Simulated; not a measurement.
# Bilayer T-MgI2 in a field along the normal: induced dipole (PBEsol)

A gate puts a field across bilayer T-MgI2. How large is the induced dipole, and what happens to the gap?

All values are computed: unnamed code, PBEsol, plane waves, no spin–orbit coupling; sawtooth field with a dipole correction, atoms held at their zero-field places, cell area 14.84 Å². The field is the one in the vacuum. Energy changes count from the zero-field run.

```
field (V/Å)  dipole (e·Å)  energy change (meV)  gap on the path (eV)
       0.05         0.042                 -1.0                  3.58
        0.1             ?                    ?                     ?
        0.2         0.168                -16.8                  3.37
        0.3         0.251                -37.7                  3.22
        0.4         0.335                -67.1                  3.06
```

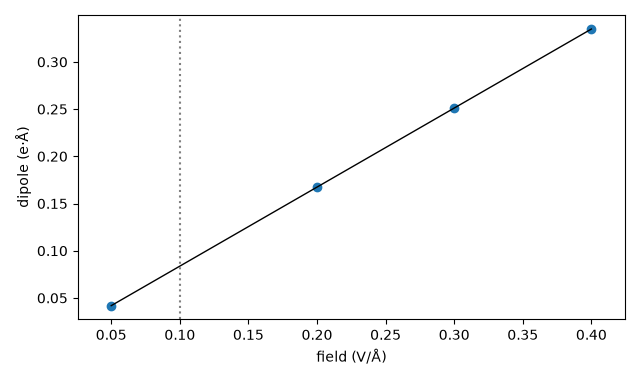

The shown rows (points), the fit (line) and the place of the withheld row (dotted).

**Fit.** A least-squares line through the shown values, as rounded, is dipole = 0.000 + 0.837 × field (V/Å); it misses them by 0.001 e·Å at most. The fit misses the rows by 0.000 e·Å on average, and their plain mean by 0.094 e·Å, so the fit does better. The slope is the electronic polarisability of the cell, α = 0.837 e·Å²/V. It also sets the energy, −αF²/2 for a sheet without a dipole of its own: -67.0 meV at 0.4 V/Å. From the weakest to the strongest field the gap on the path changes by -0.52 eV, since the field shifts the levels of one sheet against the other.

**The withheld row.** The prediction is 0.000 + 0.837 × (0.1) = 0.084 e·Å. The run gave dipole 0.084 e·Å, energy change -4.2 meV, gap on the path 3.52 eV. The miss in dipole is +0.000 e·Å, within the scatter of the fitted rows. The mean of the shown rows would have missed by -0.115 e·Å.

Ions don't move, so the lattice part of the screening is missing; semilocal functionals overestimate polarisabilities somewhat.

Measured cost of this study's runs, whether or not they are used above (MgI2, 6 atoms, k-mesh 6×6×1, cutoff 420 eV), all on 4 threads of Arm Neoverse V1, shared host:

| run | level | runs | wall time |
| --- | --- | --- | --- |
| relaxation of atoms | PBEsol+D3(BJ) | 1 | 8.9 s |
| SCF, states at listed k-points and DOS | PBEsol | 1 | 15 s |
| SCF and bands | PBEsol | 5 | 34 to 36 s each |

[Logs are printed without paths, hosts, clocks, repeated set-up lines and the standing remarks that a program may print on its own settings, such as how far it seeks lower states.]
